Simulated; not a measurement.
# Charge states of V_O(2) in La₂O₃

An O vacancy (V_O(2)) in La₂O₃ (P3̄m1), in a supercell of 90 atoms. The total energies were computed with r²SCAN, at geometries from PBEsol. The number in brackets tells inequivalent sites apart, in the order of the run's input. Formation energies are given under O-rich conditions. The solid line is the lowest formation energy, dotted lines continue each charge state, and the slope is the charge.

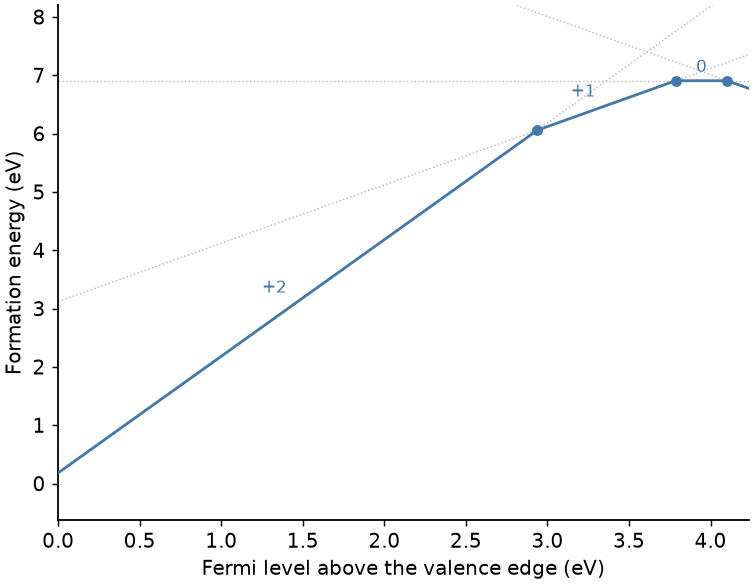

As the Fermi level rises through the gap, the lowest state goes +2 → +1 → 0 → −1. The transition levels are ε(+2/+1) = 2.94 eV, ε(+1/0) = 3.79 eV and ε(0/−1) = 4.10 eV above the valence edge. ε(0/−1) lies so close to a band edge that a cell of 90 atoms can't tell it from a shallow level.

Charge states from +2 to −1 were run. The corrections for finite cell size reach 0.12 eV. The gap is 4.23 eV in r²SCAN, as a rule still less than the measured one. Compounds other than the host aren't considered in these limits.

Measured cost of this study's runs, whether or not they are used above, all on 8 threads of Arm Neoverse V2, shared host:

| run | level | formula | atoms | charge | k-mesh | cutoff | wall time |
| --- | --- | --- | --- | --- | --- | --- | --- |
| SCF and fields at the nuclei | r2SCAN, spin-polarised | La36O53 | 89 | -1 | 1×1×1 | 500 eV | 3.3 min |
| SCF | r2SCAN | La36O53 | 89 | 0 | 1×1×1 | 500 eV | 92 s |
| SCF and fields at the nuclei | r2SCAN, spin-polarised | La36O53 | 89 | +1 | 1×1×1 | 500 eV | 3.1 min |
| SCF | r2SCAN | La36O53 | 89 | +2 | 1×1×1 | 500 eV | 75 s |
| SCF and fields at the nuclei | r2SCAN, spin-polarised | La36O53 | 89 | 0 | 1×1×1 | 500 eV | 3 min |
| SCF and bands | r2SCAN | La2O3 | 5 | 0 | 3×3×2 | 500 eV | 12 s |
| place-levels (post-processing) | r2SCAN | La36O53 | 89 | 0 | – | – | 0.33 s |

Each time is that of one step. Some steps read the files of earlier runs, which need not all be listed here.
